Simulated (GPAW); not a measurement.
# MoTe₂: electron bands

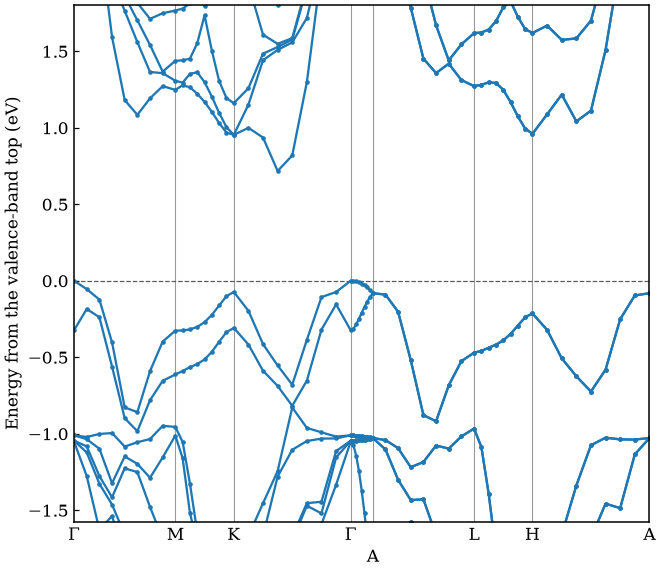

MoTe₂ (space group P6₃/mmc, No. 194), with a = 3.518 Å and c = 13.974 Å. These bands were computed with PBE in GPAW (a plane-wave cutoff of 450 eV). Dots are the computed points. Zero is the top of the valence band.

On the lines shown, the highest filled state is at Γ, the lowest empty one between K and Γ (about 38 % of the way from K). The gap between them is 0.72 eV and indirect; the smallest vertical gap is 1.03 eV, at K. Spin–orbit coupling is left out; with Te in the crystal it would split and shift some of these bands, gaps included.

Wall times in the study that this comes from, which may hold more runs than are used here (GPAW, PBE, Te2Mo, 6 atoms, cutoff 450 eV), all on 8 MPI ranks of Arm Neoverse V1, shared host:

| run | k-mesh | wall time |
| --- | --- | --- |
| SCF | 6×6×2 | 13 s |
| bands | – | 29 s |

Each time is that of one step. Some steps read the files of earlier runs, which need not all be listed here.
